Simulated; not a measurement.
# Si: energy and stress against strain

Aim: for Si, strain the cell along the Voigt pattern (0, 1, 0, 0, 0, 0).

Method: DFT PBE, scalar-relativistic, plane waves, PAW.

2 further runs of the same task are left out: 1 that didn't finish, 1 set aside as unsound or not needed.

## Step 1: The starting structure

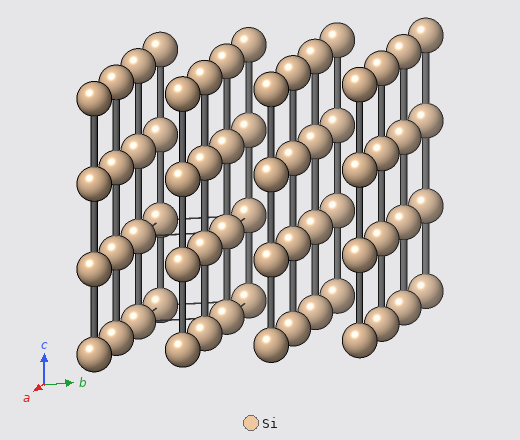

The starting structure, seen slightly off an axis (silicon light orange). 3×3×3 cells are drawn. Atoms on the faces are drawn again on the opposite ones.

Coordinates:

```cif
data_structure
_symmetry_space_group_name_H-M 'P 1'
_symmetry_Int_Tables_number 1
_cell_length_a 2.6205
_cell_length_b 2.6205
_cell_length_c 2.4664
_cell_angle_alpha 90.000
_cell_angle_beta 90.000
_cell_angle_gamma 120.000
_cell_volume 14.67
loop_
_atom_site_label
_atom_site_type_symbol
_atom_site_fract_x
_atom_site_fract_y
_atom_site_fract_z
_atom_site_occupancy
Si1 Si 0.00000 0.00000 0.00000 1
```

It goes back to an entry of the Materials Project, which need not be the stable form.

No relaxation comes first: the listed cell is the starting point.

## Step 2: Zero of energy

The reference gives a free energy of -635.5021 eV, pressure 3.24 GPa, largest force 0.000 eV/Å and gap on the mesh none (metal). It was computed beforehand with the settings of the runs below.

## Step 3: The scan: energy and stress against strain

The cell is strained by ε times the Voigt pattern (0, 1, 0, 0, 0, 0) (xx, yy, zz, yz, xz, xy; engineering shear), with fractional coordinates fixed (clamped ions). The stress on the pattern is the sum of the stress components weighted by it, tension positive.

## Step 4: At ε = -0.1500

The input, input.yaml:

```yaml
crystal:
  lattice:
    - [2.6205428149, 0.0, 0.0]
    - [-1.3102714075, 1.929038152, 0.0]
    - [0.0, 0.0, 2.46635439]
  atoms:
    - { symbol: Si, position: [0.0, 0.0, 0.0] }
basis:
  ecutwfc: 420
kpoints:
  mp_grid: { grid: [24, 24, 20] }
hamiltonian:
  xc: pbe
scf:
  occupations: { method: gaussian, width: 0.15 }
output:
  forces: true
  stress: true
  eigenvalues: true
```

Command:

```console
$ dft run input.yaml --threads 1 --pin off --max-ram 2560MiB --backend cpu --events-out ev --progress --plain --runs-dir out
```

The log of the run, cut to the lines that bear on the results:

```text
Warning: RAYON_NUM_THREADS=1 ignored (pool sized by the plan → 1); use --threads N
[...]
Pseudopotentials: kind: paw
Pseudopotential: Si, paw, valence charge 4, recommended cutoff 420 eV (normal), Si.paw
Functional definition: PBE
[...]
Crystal: 1 atoms, lattice volume = 12.468 Å³
Basis set: ecut = 420 eV, 239 PW (Γ), exchange–correlation on 36×32×36 points (8 copies of the dense FFT grid, shifted against one another)
Bands: 6, of which v1, the nominal top of the filled ones, is band 2 counted from 1 (1 counted from 0)
Symmetry: 8 space group operations
Space group: Cmmm (ITA 65), of the structure as read, at distance tolerance 2.3e-5 Å
k-points: 1727 of 11520
[...]
SCF iter   1: F=—  HF=-635.144942 eV  |F-HF|=—  |Δ(HF+E_count)|=         —  Δρ=3.06e-3  dr2=9.80e-4  ethr=1.77e-3  ⟨swp⟩=5.1  Hψ=97857  notcnv=0
[...]
SCF iter   6: F=-635.144815 eV  HF=-635.144815 eV  |F-HF|=1.02e-12  |Δ(HF+E_count)|=  8.03e-11  Δρ=1.61e-7  dr2=2.70e-12  ethr=3.80e-12  ⟨swp⟩=1.3  Hψ=31706  notcnv=0
[...]
SCF converged after 6 iterations
Free energy (F): -635.144815 eV
[...]
E sigma→0 (E₀):  -635.142817 eV
Entropy (-TS):   -0.003997 eV (-3.997 meV/atom)
Fermi energy:    12.499106 eV
[...]
--- Forces (eV/Å), atoms counted from 1 ---
  atom   1  Si     0.00000000     0.00000000     0.00000000
[...]
--- Stress (GPa, compression-positive) ---
       34.545542      -0.000000       0.000000
       -0.000000      59.158831      -0.000000
        0.000000      -0.000000      13.527592
  P = ⅓ Tr σ = 35.7440 GPa (357.440 kbar)
--- Band table (eV; the first three rows and the last of 1727) ---
  k-point 0: bands = ["-3.1698", "19.0214", "19.0440", "23.6090", "24.8426", "26.5045"]
[...]
```

Wall time 14 s (1 thread of Intel Xeon at 2.70GHz, shared host); peak memory 0.48 GiB.

## Step 5: At ε = 0.1125

input.yaml: that of step 4 with these lines changed.

```diff
@@ -3,3 +3,3 @@
     - [2.6205428149, 0.0, 0.0]
-    - [-1.3102714075, 1.929038152, 0.0]
+    - [-1.3102714075, 2.5247705224, 0.0]
     - [0.0, 0.0, 2.46635439]
```

Command:

```console
$ dft run input.yaml --threads 1 --pin off --max-ram 2560MiB --backend cpu --events-out ev --progress --plain --runs-dir out
```

The log of the run, cut to the lines that bear on the results:

```text
Warning: RAYON_NUM_THREADS=1 ignored (pool sized by the plan → 1); use --threads N
[...]
[... 3 set-up lines as earlier in the session ...]
[...]
Crystal: 1 atoms, lattice volume = 16.318 Å³
Basis set: ecut = 420 eV, 321 PW (Γ), exchange–correlation on 36×40×36 points (8 copies of the dense FFT grid, shifted against one another)
Bands: 6, of which v1, the nominal top of the filled ones, is band 2 counted from 1 (1 counted from 0)
[... 1 set-up line as earlier in the session ...]
Space group: Cmmm (ITA 65), of the structure as read, at distance tolerance 2.5e-5 Å
k-points: 1727 of 11520
[...]
SCF iter   1: F=—  HF=-635.459198 eV  |F-HF|=—  |Δ(HF+E_count)|=         —  Δρ=1.09e-3  dr2=1.13e-4  ethr=1.77e-3  ⟨swp⟩=5.0  Hψ=97058  notcnv=0
[...]
SCF iter   6: F=-635.459278 eV  HF=-635.459278 eV  |F-HF|=2.05e-12  |Δ(HF+E_count)|=  7.81e-11  Δρ=2.12e-7  dr2=8.38e-12  ethr=1.67e-12  ⟨swp⟩=1.3  Hψ=31671  notcnv=0
[...]
SCF converged after 6 iterations
Free energy (F): -635.459278 eV
[...]
E sigma→0 (E₀):  -635.457206 eV
Entropy (-TS):   -0.004143 eV (-4.143 meV/atom)
Fermi energy:    8.850508 eV
[...]
--- Forces (eV/Å), atoms counted from 1 ---
  atom   1  Si    -0.00000000     0.00000000    -0.00000000
[...]
--- Stress (GPa, compression-positive) ---
       -5.597458       0.000000       0.000000
        0.000000      -9.922162       0.000000
        0.000000       0.000000      -0.806401
  P = ⅓ Tr σ = -5.4420 GPa (-54.420 kbar)
--- Band table (eV; the first three rows and the last of 1727) ---
  k-point 0: bands = ["-4.3711", "15.8327", "16.5292", "17.6860", "18.3772", "18.6858"]
[...]
```

Wall time 14 s (1 thread of Intel Xeon at 2.70GHz, shared host); peak memory 0.52 GiB.

## Step 6: At ε = -0.0750

input.yaml: that of step 5 with these lines changed.

```diff
@@ -3,3 +3,3 @@
     - [2.6205428149, 0.0, 0.0]
-    - [-1.3102714075, 2.5247705224, 0.0]
+    - [-1.3102714075, 2.0992474007, 0.0]
     - [0.0, 0.0, 2.46635439]
```

Command:

```console
$ dft run input.yaml --threads 1 --pin off --max-ram 2560MiB --backend cpu --events-out ev --progress --plain --runs-dir out
```

The log of the run, cut to the lines that bear on the results:

```text
Warning: RAYON_NUM_THREADS=1 ignored (pool sized by the plan → 1); use --threads N
[...]
[... 3 set-up lines as earlier in the session ...]
[...]
Crystal: 1 atoms, lattice volume = 13.568 Å³
Basis set: ecut = 420 eV, 259 PW (Γ), exchange–correlation on 36×36×36 points (8 copies of the dense FFT grid, shifted against one another)
Bands: 6, of which v1, the nominal top of the filled ones, is band 2 counted from 1 (1 counted from 0)
[... 1 set-up line as earlier in the session ...]
Space group: Cmmm (ITA 65), of the structure as read, at distance tolerance 2.4e-5 Å
k-points: 1727 of 11520
[...]
SCF iter   1: F=—  HF=-635.416088 eV  |F-HF|=—  |Δ(HF+E_count)|=         —  Δρ=2.41e-3  dr2=6.54e-4  ethr=1.77e-3  ⟨swp⟩=5.0  Hψ=96638  notcnv=0
[...]
SCF iter   6: F=-635.415995 eV  HF=-635.415995 eV  |F-HF|=1.25e-12  |Δ(HF+E_count)|=  9.09e-12  Δρ=1.48e-7  dr2=2.98e-12  ethr=5.18e-12  ⟨swp⟩=1.3  Hψ=31455  notcnv=0
[...]
SCF converged after 6 iterations
Free energy (F): -635.415995 eV
[...]
E sigma→0 (E₀):  -635.413859 eV
Entropy (-TS):   -0.004272 eV (-4.272 meV/atom)
Fermi energy:    11.322417 eV
[...]
--- Forces (eV/Å), atoms counted from 1 ---
  atom   1  Si     0.00000000     0.00000000     0.00000000
[...]
--- Stress (GPa, compression-positive) ---
       15.588262      -0.000000       0.000000
       -0.000000      23.547091       0.000000
        0.000000       0.000000       6.032191
  P = ⅓ Tr σ = 15.0558 GPa (150.558 kbar)
--- Band table (eV; the first three rows and the last of 1727) ---
  k-point 0: bands = ["-3.5548", "18.4066", "18.6260", "22.5149", "22.9778", "23.8629"]
[...]
```

It took 9.6 s on 1 thread of Intel Xeon at 2.70GHz, shared host; peak memory 0.5 GiB.

## Step 7: Variant: eigensolver.kind davidson, dr2_threshold 1.0e-06

input.yaml: that of step 6 with these lines changed.

```diff
@@ -15,5 +15,7 @@
   occupations: { method: gaussian, width: 0.15 }
+  eigensolver: { kind: davidson }
+  convergence: { dr2_threshold: 1.0e-06 }
 output:
   forces: true
+  eigenvalues: true
   stress: true
-  eigenvalues: true
```

Command:

```console
$ dft run input.yaml --threads 1 --pin off --max-ram 2560MiB --backend cpu --events-out ev --progress --plain --runs-dir out
```

The log of the run, cut to the lines that bear on the results:

```text
Warning: scf.convergence.dr2_threshold = 1e-6 eV is looser than this run's default, which is 1e-7 eV or tighter. The error in the forces grows as the threshold's square root, so leave the key out unless less accurate forces are enough
Warning: output.stress: scf.convergence.dr2_threshold = 1e-6 eV is looser than the 1e-10 eV advised for a printed stress (1e-10 eV for each atom of the cell: 1). What an SCF threshold leaves in a stress goes as its square root, and in the free energy as the threshold itself, and one [...]
Warning: RAYON_NUM_THREADS=1 ignored (pool sized by the plan → 1); use --threads N
[...]
[... 3 set-up lines as earlier in the session ...]
[...]
Crystal: 1 atoms, lattice volume = 13.568 Å³
Basis set: ecut = 420 eV, 259 PW (Γ), exchange–correlation on 36×36×36 points (8 copies of the dense FFT grid, shifted against one another)
Bands: 6, of which v1, the nominal top of the filled ones, is band 2 counted from 1 (1 counted from 0)
[... 2 set-up lines as earlier in the session ...]
k-points: 1727 of 11520
[...]
SCF iter   1: F=—  HF=-635.416094 eV  |F-HF|=—  |Δ(HF+E_count)|=         —  Δρ=2.28e-3  dr2=5.73e-4  ethr=1.77e-3  ⟨swp⟩=6.2  Hψ=50268  notcnv=1
[...]
SCF iter   6: F=-635.415995 eV  HF=-635.415995 eV  |F-HF|=1.71e-12  |Δ(HF+E_count)|=  3.39e-10  Δρ=2.18e-7  dr2=2.49e-12  ethr=3.32e-12  ⟨swp⟩=3.4  Hψ=18182  notcnv=0
the search or the solves at the SCF's close seem to have found levels that the self-consistency loop had missed (the run counts 11). By its estimate they hold under 1e-12 electrons; where the run keeps them, the occupations were computed again with them
[...]
SCF converged after 6 iterations
Free energy (F): -635.415995 eV
[...]
E sigma→0 (E₀):  -635.413859 eV
Entropy (-TS):   -0.004272 eV (-4.272 meV/atom)
Fermi energy:    11.322418 eV
[...]
--- Forces (eV/Å), atoms counted from 1 ---
  atom   1  Si     0.00000000     0.00000000     0.00000000
[...]
--- Stress (GPa, compression-positive) ---
       15.588246      -0.000000       0.000000
       -0.000000      23.547075       0.000000
        0.000000       0.000000       6.032222
  P = ⅓ Tr σ = 15.0558 GPa (150.558 kbar)
--- Band table (eV; the first three rows and the last of 1727) ---
  k-point 0: bands = ["-3.5548", "18.4066", "18.6260", "22.5149", "22.9778", "23.8629"]
[...]
```

Run time: 15 s. Hardware: 1 thread of Intel Xeon at 2.70GHz, shared host; peak memory 0.41 GiB.

```tsv
run	ending	energy change	pressure (GPa)	gap (eV)	force (eV/Å)	cycles	time
step 6	converged	0	15.1	0.00	0.00	6	9.6 s
variant	converged	0.0 meV/atom	15.1	0.00	0.00	6	15 s
```

Energy and cycle count are those of the reference, so the change (solver and convergence setting) left the result and the number of cycles as they were. Cost: 15 s against 9.6 s.

## Step 8: Point ε = 0.0375

input.yaml: that of step 6 with these lines changed.

```diff
@@ -3,3 +3,3 @@
     - [2.6205428149, 0.0, 0.0]
-    - [-1.3102714075, 2.0992474007, 0.0]
+    - [-1.3102714075, 2.3545612737, 0.0]
     - [0.0, 0.0, 2.46635439]
```

Command:

```console
$ dft run input.yaml --threads 1 --pin off --max-ram 2560MiB --backend cpu --events-out ev --progress --plain --runs-dir out
```

The log of the run, cut to the lines that bear on the results:

```text
[...]
SCF converged after 6 iterations
Free energy (F): -635.503596 eV
[...]
E sigma→0 (E₀):  -635.501509 eV
Entropy (-TS):   -0.004173 eV (-4.173 meV/atom)
Fermi energy:    9.769808 eV
[...]
--- Forces (eV/Å), atoms counted from 1 ---
  atom   1  Si     0.00000000     0.00000000     0.00000000
[...]
--- Stress (GPa, compression-positive) ---
       -0.623638       0.000000       0.000000
        0.000000      -2.162789       0.000000
        0.000000       0.000000       1.194632
  P = ⅓ Tr σ = -0.5306 GPa (-5.306 kbar)
--- Band table (eV; the first three rows and the last of 1727) ---
  k-point 0: bands = ["-4.0575", "17.3818", "18.0610", "18.9430", "19.8025", "21.0804"]
[...]
```

Run time: 10 s. Hardware: 1 thread of Intel Xeon at 2.70GHz, shared host; peak memory 0.51 GiB.

## Step 9: ε = 0.1500

input.yaml: that of step 8 with these lines changed.

```diff
@@ -3,3 +3,3 @@
     - [2.6205428149, 0.0, 0.0]
-    - [-1.3102714075, 2.3545612737, 0.0]
+    - [-1.3102714075, 2.6098751468, 0.0]
     - [0.0, 0.0, 2.46635439]
```

Command:

```console
$ dft run input.yaml --threads 1 --pin off --max-ram 2560MiB --backend cpu --events-out ev --progress --plain --runs-dir out
```

The log of the run, cut to the lines that bear on the results:

```text
[...]
SCF converged after 6 iterations
Free energy (F): -635.421530 eV
[...]
E sigma→0 (E₀):  -635.419368 eV
Entropy (-TS):   -0.004324 eV (-4.324 meV/atom)
Fermi energy:    8.431660 eV
[...]
--- Forces (eV/Å), atoms counted from 1 ---
  atom   1  Si     0.00000000     0.00000000     0.00000000
[...]
--- Stress (GPa, compression-positive) ---
       -7.578038       0.000000       0.000000
        0.000000     -11.908990       0.000000
        0.000000       0.000000      -1.357347
  P = ⅓ Tr σ = -6.9481 GPa (-69.481 kbar)
--- Band table (eV; the first three rows and the last of 1727) ---
  k-point 0: bands = ["-4.5260", "14.4446", "15.9645", "17.4965", "17.7544", "17.7763"]
[...]
```

It took 9.9 s on 1 thread of Intel Xeon at 2.70GHz, shared host; peak memory 0.53 GiB.

(Part 1 of 2 ends here.)
